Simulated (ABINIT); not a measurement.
This input was run:

```
# Datasets: ground state, then fixed potential
ndtset 2

# Pseudopotentials
pp_dirpath "./"
pseudos "Rh.LDA_PW-JTH.xml"

# Structure
acell 2.6891977995 2.6891977995 25.9786040438 Angstrom
rprim
     1.0000000000     0.0000000000     0.0000000000
    -0.5000000000     0.8660254038     0.0000000000
     0.0000000000     0.0000000000     1.0000000000
ntypat 1
znucl 45
natom 6
typat 1 1 1 1 1 1
xred
     0.6666666667     0.3333333333     0.2886991151
     0.3333333333     0.6666666667     0.3732194691
     0.0000000000     0.0000000000     0.4577398230
     0.6666666667     0.3333333333     0.5422601770
     0.3333333333     0.6666666667     0.6267805309
     0.0000000000     0.0000000000     0.7113008849
chkprim 0
chksymtnons 0
tolsym 1.0e-6

# Plane-wave basis
ecut 16.0
pawecutdg 32.0

# Exchange and correlation
ixc 7

# Bands and occupations
occopt 3
tsmear 0.05 eV

# SCF cycle
nstep 120

# Output
iomode 3
prtwf 0
prteig 0
prtebands 0
prtden1 1

# Dataset 1
kptopt1 1
ngkpt1 11 11 1
nshiftk1 1
shiftk1 0.0 0.0 0.0
nband1 62
tolvrs1 1.0e-9

# Dataset 2: density of states
iscf2 -3
getden2 1
nband2 66
nbdbuf2 4
tolwfr2 1.0e-10
kptopt2 1
ngkpt2 15 15 1
nshiftk2 1
shiftk2 0.0 0.0 0.0
prtdos2 3
dosdeltae2 0.02 eV
natsph 6
iatsph 1 2 3 4 5 6
```

System: a slab of Rh, 6 atoms in the cell.

ABINIT; LDA, JTH PAW LDA v2.0, no spin polarisation, no spin-orbit coupling, 11×11×1 k mesh in the self-consistent step, 435 eV cutoff, Fermi-Dirac smearing of 0.05 eV.

What does the calculation give for the electronic structure?

It is a metal. The density of states at the Fermi level is about 9.3 per eV and cell (mean within 0.25 eV), or 1.6 per atom. By projected weight, the states within 0.3 eV of the Fermi level are Rh d almost alone (inside the spheres). The tallest peak in the window is at −2.8 eV; by projected weight it is Rh d almost alone (inside the spheres).

The density of states was taken on a 15×15×1 mesh. The k mesh is thin for a metal, so its Fermi level is uncertain. The cell was derived from a database entry in an earlier step, so it needn't be the measured one.

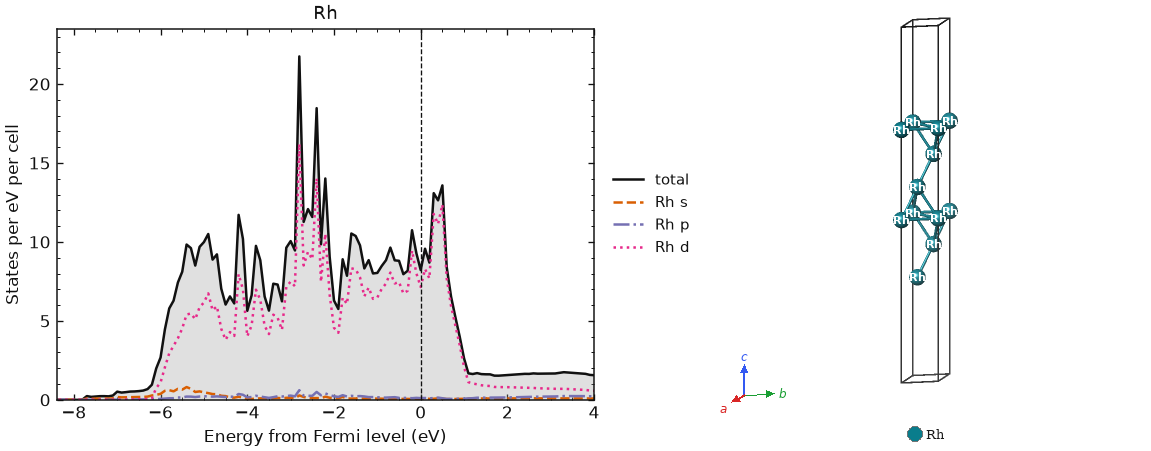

Density of states, beside the structure. Energies are counted from the Fermi level. The partial curves are projected inside atomic spheres; the rest of the total lies in parts that aren't drawn and between the spheres.

The ABINIT run behind this (6 atoms in its input) needed 5.4 min (wall time) on 4 MPI ranks of Arm Neoverse V2. Command: `mpirun --bind-to none -np 4 abinit run.abi > log 2>&1`. The host was shared with other jobs.
